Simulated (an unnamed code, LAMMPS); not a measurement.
# Settings and their price: glassy 39BaO-61TiO2 (mol %) (94 atoms)

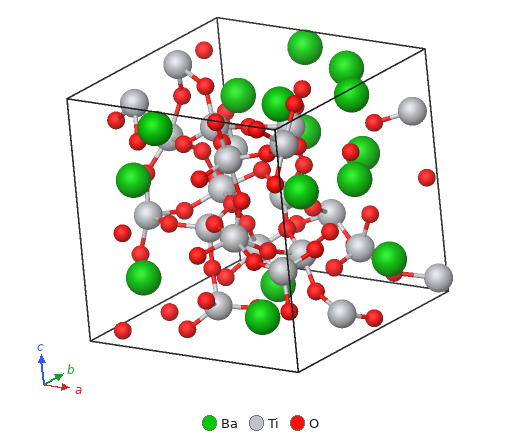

The cell (barium green, titanium light grey, oxygen red). Bonds to atoms that aren't drawn are left out. Some periodic images of atoms are drawn too.

Density of this cell: 4.45 g/cm³. The cell holds 94 atoms: 14 Ba, 22 Ti and 58 O. Its edges and angles: a = 11.335 Å, b = 11.335 Å, c = 11.335 Å, α = 90.0°, β = 90.0°, γ = 90.0°. 94 atoms (14 Ba, 22 Ti, 58 O) placed at random at 4.7 g/cm³, melted at 4000 K for 10 ps at fixed volume with the Morse and Coulomb pair potential with partial charges (Pedone, Malavasi, Menziani, Cormack and Segre, J. Phys. Chem. B 110, 11780 (2006)). Quenched from 4000 K to 300 K at 50 K/ps and fixed volume, held 10 ps at zero pressure, then minimised at fixed cell.

Geometry: as built.

Reference run: Kohn-Sham DFT, PBE, PAW (set soft_2), plane waves (unnamed code), cutoff 420 eV, Γ point, fixed occupations.

```
r.m.s. force component                           : 0.7176 eV/Å
pressure                                         : 2.904 GPa
gap (highest filled to lowest empty level) : 2.323 eV
SCF cycles                                       : 11
time                                             : 22 s on 8 threads of Arm Neoverse V1, shared host
```

Q: Estimate how much each variant changes the results, and its time and memory.
- cutoff 300 eV
- functional RPBE
- k-mesh 2×2×2
- functional LDA
- cutoff 350 eV
- norm-conserving potentials (1240 eV)
- functional r2SCAN (500 eV)
- support functions low

Differences are against the plane-wave reference (Kohn-Sham DFT, PBE, PAW (set soft_2), plane waves), whose r.m.s. force component is 0.718 eV/Å. Energies are set beside the reference only for runs with its functional, potentials and electron count. The program adds a Pulay correction for the finite basis to its stress, so pressure follows the cutoff otherwise than in a code without one. Times are for 8 threads of Arm Neoverse V1, shared host. The reference's time includes ELF and grids, which some other runs skip.

| run | Δ force, r.m.s. (meV/Å) | share of r.m.s. force (%) | Δ energy (meV/atom) | Δ pressure (GPa) | Δ gap (eV) | cycles | time | host memory (GiB) |
| --- | --- | --- | --- | --- | --- | --- | --- | --- |
| reference | - | - | - | - | - | 11 | 22 s | 2.2 |
| cutoff 300 eV | 67.4 | 9.40 | 318 | -0.820 | -0.0173 | 12 | 14 s | 1.6 |
| functional RPBE | 50.8 | 7.09 | - | 3.37 | 0.0268 | 12 | 20 s | 2.2 |
| k-mesh 2×2×2 | 9.38 | 1.31 | -0.181 | 0 | -0.0207 | 11 | 4 min | 11 |
| functional LDA | 165 | 23.0 | - | -8.15 | -0.0559 | 13 | 20 s | 2.1 |
| cutoff 350 eV | 12.0 | 1.67 | 57.1 | -0.102 | -0.0048 | 12 | 17 s | 1.8 |
| norm-conserving potentials (1240 eV) | 2.81 | 0.392 | - | -0.0642 | -2.0e-4 | 18 | 1.9 min | 7.9 |
| functional r2SCAN (500 eV) | 71.2 | 9.92 | - | -2.77 | 0.271 | 12 | 48 s | 4.7 |
| support functions low | 1.19 | 0.166 | -5.02 | -0.0066 | -1.0e-4 | 17 | 3.3 min | 5.0 |

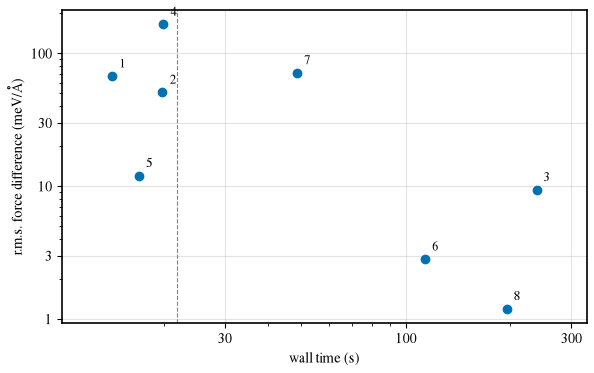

Force difference from the reference against wall time; the dashed line marks the reference's time. Points: 1 cutoff 300 eV; 2 functional RPBE; 3 k-mesh 2×2×2; 4 functional LDA; 5 cutoff 350 eV; 6 norm-conserving potentials (1240 eV); 7 functional r2SCAN (500 eV); 8 support functions low.

Among the changes of functional, dispersion, potentials or spin set against this reference, functional LDA moves the forces most, by 165 meV/Å r.m.s. (23 %). Among numerical settings the force difference runs from 1.2 meV/Å (support functions low) to 67 meV/Å (cutoff 300 eV). The tighter setting k-mesh 2×2×2 moves forces by 1.3 %, so the reference isn't converged in that respect. At 94 atoms the run with support functions low takes roughly 8.9 times the time of plane waves (whose run also made extra analyses, so the like-for-like ratio is larger), in 17 SCF cycles against 11. Differences between support functions and plane waves include what basis error the plane-wave run still has. 

[Logs are printed without paths, hosts, clocks, repeated set-up lines and the standing remarks that a program may print on its own settings, such as how far it seeks lower states.]

[Hosts, paths, dates, database ids (printed as entryN), source tags and the programs' standing remarks are cut or masked in the printed files.]
